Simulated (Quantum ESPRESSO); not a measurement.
# Zone-centre vibrations of CaC₂

CaC₂ (space group R3̄m, No. 166), a = 3.769 Å and c = 11.566 Å. Zone-centre modes computed with LDA in Quantum ESPRESSO, at the computed lattice constants. Each line is drawn with a width of 6 cm⁻¹, chosen for the plot; the lines are those of transverse modes, and the longitudinal ones of polar modes lie higher.

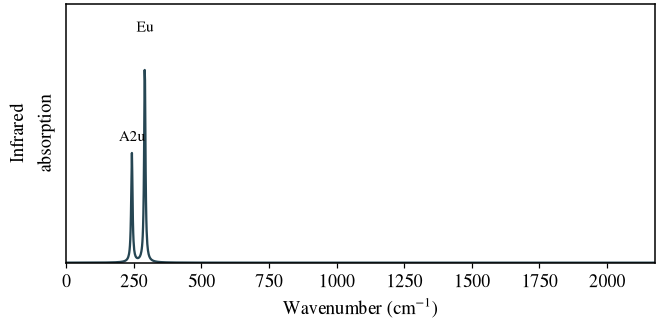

**At which wavenumber is the strongest infrared line?** 291.1 cm⁻¹.

**How many lines does the infrared spectrum show, counting those above 3 % of the strongest?** Two, although there are 6 optical modes at the zone centre.

```
frequency (cm⁻¹)  modes  symmetry  infrared (strongest = 100)
           243.3      1       A2u                          56
           267.7      2        Eg                           0
           291.1      2        Eu                         100
          1927.8      1       A1g                           0
```

The structure is taken as given: this run doesn't tell whether it is the form that the compound takes at room conditions.

Measured cost of this study's runs, whether or not they are used above (LDA, CaC2, 3 atoms, k-mesh 6×6×6, cutoff 82 Ry), on shared hosts:

| program | run | hardware | wall time |
| --- | --- | --- | --- |
| Quantum ESPRESSO's pw.x | SCF | 4 MPI ranks of Arm Neoverse V1 | 15 s |
| Quantum ESPRESSO's ph.x | phonons by linear response | 4 MPI ranks of Arm Neoverse V1 | 5.3 min |
| Quantum ESPRESSO's dynmat.x | zone-centre modes, IR and Raman | 1 thread of Arm Neoverse V1 | 0.46 s |

Each time is that of one step. Some steps read the files of earlier runs, which need not all be listed here.

[This study's Quantum ESPRESSO runs used version 7.5.]
